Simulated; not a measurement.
# Relaxation around W on the B site in BP

W on the B site in BP, a crystal with space group F4̄3m: neutral, in a supercell of 54 atoms whose total spin moment was set to 1 μB. The atoms were relaxed with r²SCAN.

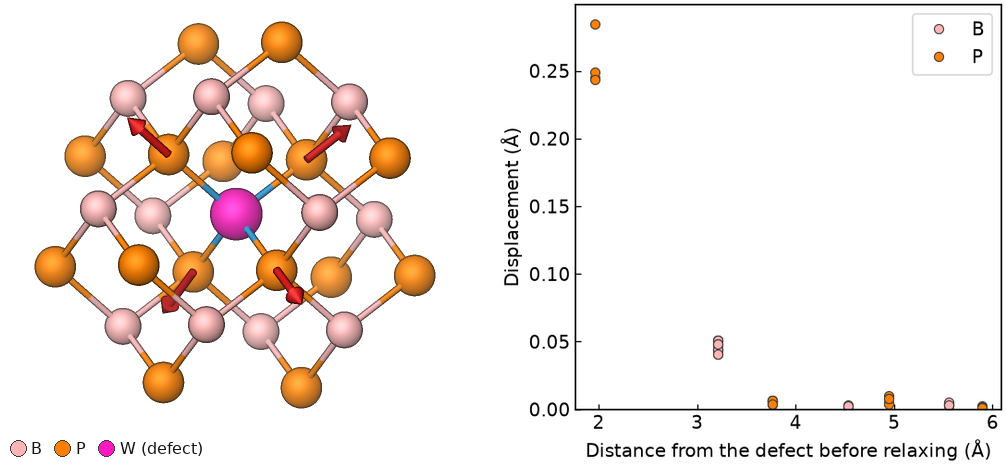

Left: the surroundings of the defect before relaxing, with arrows 5 times as long as the displacements. Right: how far each other atom moves.

The nearest neighbours of the W atom are four P. Their distance from it grows from 1.96 to 2.22 Å on average. The largest displacement of another atom is 0.28 Å; beyond 4.8 Å, half the shortest distance between a defect and its periodic image, no atom moves by more than 0.02 Å.

Run time: 12 min on 4 threads of Arm Neoverse V1, shared host (relaxation of atoms, r2SCAN, spin-polarised, B26P27W, 54 atoms, k-mesh 2×2×2, cutoff 500 eV).
